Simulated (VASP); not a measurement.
# Density of states of WC

Qusongite (WC) in the hexagonal space group P6̄m2; a = 2.907 Å and c = 2.837 Å. Computed with r²SCAN in VASP (13 × 13 × 12 k-points). Zero is the Fermi level.

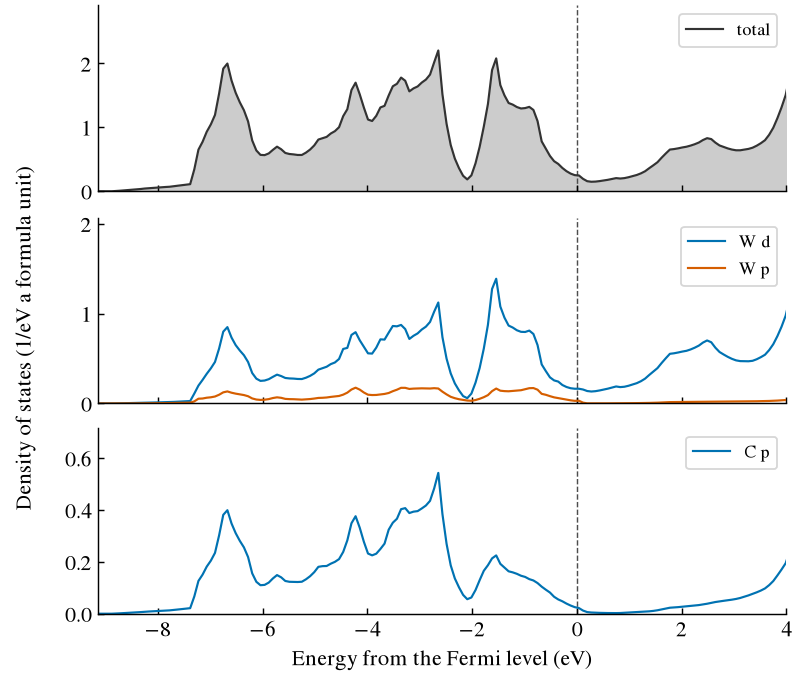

The density of states at the Fermi level is 0.25 per eV and formula unit; within 0.3 eV of it the states are mostly W d (about 65 %). That is little beside the 0.99 that the 2 eV below average. From about −8.6 eV up to zero the filled states follow one another without a break and hold 8 electrons a formula unit; taken together they are mainly W d (about 50 %). The run's other 2 electrons a formula unit lie deeper. The curves by orbital and the shares of the total count only what lies inside spheres round the atoms; the rest lies between them. No spin–orbit coupling is included, which for W changes the states noticeably. WC is reported in other crystal structures too.

Cost of the run (VASP, SCF and DOS, r2SCAN, WC, 2 atoms, k-mesh 13×13×12, cutoff 520 eV): 42 s of wall time on 2 MPI ranks of Intel Xeon Platinum 8488C (Sapphire Rapids), shared host.
